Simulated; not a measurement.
# Image charges in a defect calculation: H_Br in Li₆MgBr₈

H on a Br site (H_Br) in Li₆MgBr₈ (Fm3̄m), in a supercell of 60 atoms. The total energies were computed with PBEsol. The same total energies are turned into formation energies twice: with the image charges screened by the host's static dielectric constant, and with no image correction.

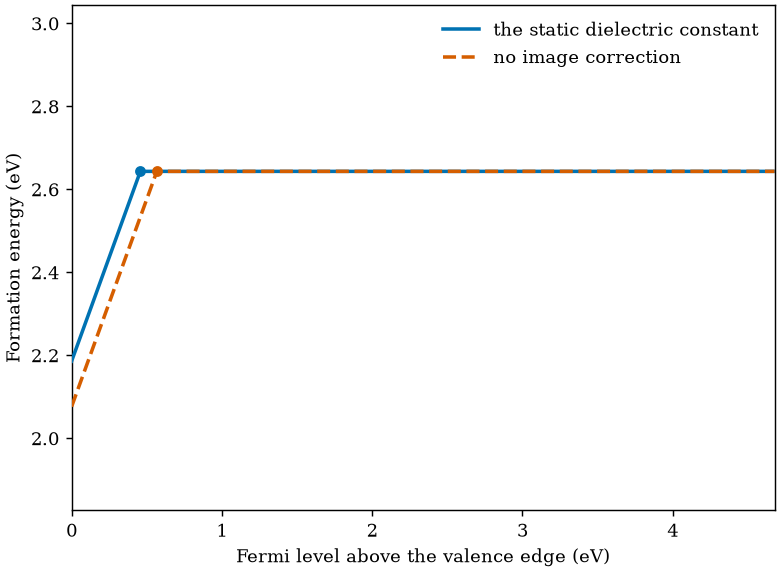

| charge state | static dielectric constant (eV) | no image correction (eV) | difference (eV) |
| --- | --- | --- | --- |
| +1 | 2.19 | 2.08 | −0.11 |
| 0 | 2.64 | 2.64 | 0.00 |

A very large dielectric constant was given, which removes the image correction; the state +1 shifts down by 0.11 eV, while the neutral one stays. ε(+1/0) moves from 0.46 to 0.57 eV above the valence edge. Energies are for the Fermi level at the valence edge, with pure elements as references.

Measured cost of this study's runs, whether or not they are used above, all on 4 threads of Arm Neoverse V1, shared host:

| run | level | formula | atoms | charge | k-mesh | cutoff | runs | wall time |
| --- | --- | --- | --- | --- | --- | --- | --- | --- |
| relaxation of atoms | PBEsol, spin-polarised | Li24Mg4HBr31 | 60 | -1 | 1×1×1 | 420 eV | 1 | 4.7 min |
| relaxation of atoms | PBEsol | Li24Mg4HBr31 | 60 | 0 | 1×1×1 | 420 eV | 1 | 2.2 min |
| relaxation of atoms | PBEsol, spin-polarised | Li24Mg4HBr31 | 60 | +1 | 1×1×1 | 420 eV | 1 | 7.9 min |
| relaxation of atoms | PBEsol | Li6MgBr8 | 60 | 0 | 1×1×1 | 420 eV | 1 | 16 s |
| SCF and bands | PBEsol | Li6MgBr8 | 15 | 0 | 5×5×5 | 420 eV | 2 | 19 s each |
| SCF and fields at the nuclei, from a saved state | PBEsol, spin-polarised | Li24Mg4HBr31 | 60 | -1 | 2×2×2 | 420 eV | 1 | 4.2 min |
| SCF, from a saved state | PBEsol | Li24Mg4HBr31 | 60 | 0 | 2×2×2 | 420 eV | 3 | 82 to 99 s each |
| SCF and fields at the nuclei, from a saved state | PBEsol, spin-polarised | Li24Mg4HBr31 | 60 | +1 | 2×2×2 | 420 eV | 1 | 3.1 min |
| SCF | PBEsol | Li6MgBr8 | 60 | 0 | 2×2×2 | 420 eV | 1 | 14 s |
| place-levels (post-processing) | PBEsol | Li24Mg4HBr31 | 60 | 0 | – | – | 1 | 0.4 s |
| place-levels (post-processing) (altered settings) | PBEsol | Li24Mg4HBr31 | 60 | 0 | – | – | 1 | 0.4 s |

Each time is that of one step. Some steps read the files of earlier runs, which need not all be listed here.
